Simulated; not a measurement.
Input file:

```
crystal:
  lattice:
    - [3.8969633052, 0.0, 0.0]
    - [0.0, 3.9899286426, 0.0]
    - [0.0, 0.0, 3.9899286426]
  atoms:
    - { symbol: Tl, position: [0.0462199898, 0.0, 0.0] }
    - { symbol: I, position: [0.4255625785, 0.5, 0.5] }
basis:
  ecutwfc: 420
kpoints:
  mp_grid: { grid: [8, 8, 8] }
hamiltonian:
  xc: lda
  pseudopotentials: { kind: paw }
  dispersion: d3bj
scf:
  occupations: { method: gaussian, width: 0.05 }
output:
  forces: true
  stress: true
  eigenvalues: true
  write_density: true
  write_potential: true
  elf: true
  volumetric_format: npy
```

Launched as:

```sh
dft run input.yaml --threads 1 --pin off --max-ram 2048MiB --backend cpu --events-out ev --progress --plain --runs-dir out
```

Below, planes, directions and counts refer to the conventional cell (a = 3.99 Å, b = 3.99 Å, c = 3.90 Å, α = 90.00°, β = 90.00°, γ = 90.00°).

Space group P4mm; changed on purpose from its base cell (mode 4 frozen in at -0.297 Å, normal strain along x -0.0233); not relaxed (largest force 0.6 eV/Å); computed pressure about 3 GPa in this cell.

Computed with DFT LDA+D3(BJ), scalar-relativistic, plane waves, PAW.

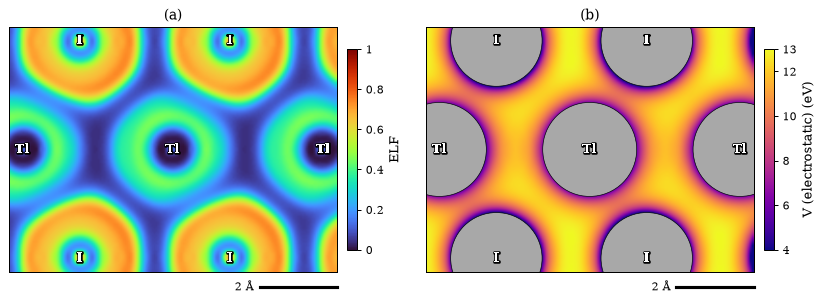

TlI. (a) electron localisation function; (b) electrostatic potential energy of an electron on the (110) plane of the conventional cell. Grey discs cover the atomic cores in the potential map.

Read the bonding off the picture.

- Atoms in the plane: Tl and I.
- Tl–I (3.19 Å): the ELF is about 0.25 at the midpoint.
- Outside the cores the potential energy rises away from the atoms and is highest about 2.0 Å from the nearest atoms; its zero is arbitrary.

Does the calculation give a band gap?

It is gapped, with a Kohn–Sham gap of 0.56 eV on the k-point mesh (the band edges may lie off the mesh, which would make the gap smaller).

Timing: the LDA+D3(BJ) single point behind this (2 atoms in its input) took 22 s of wall time on one thread of Arm Neoverse N1, with a peak memory of 0.37 GiB. The host was shared with other jobs. The program was a development build.
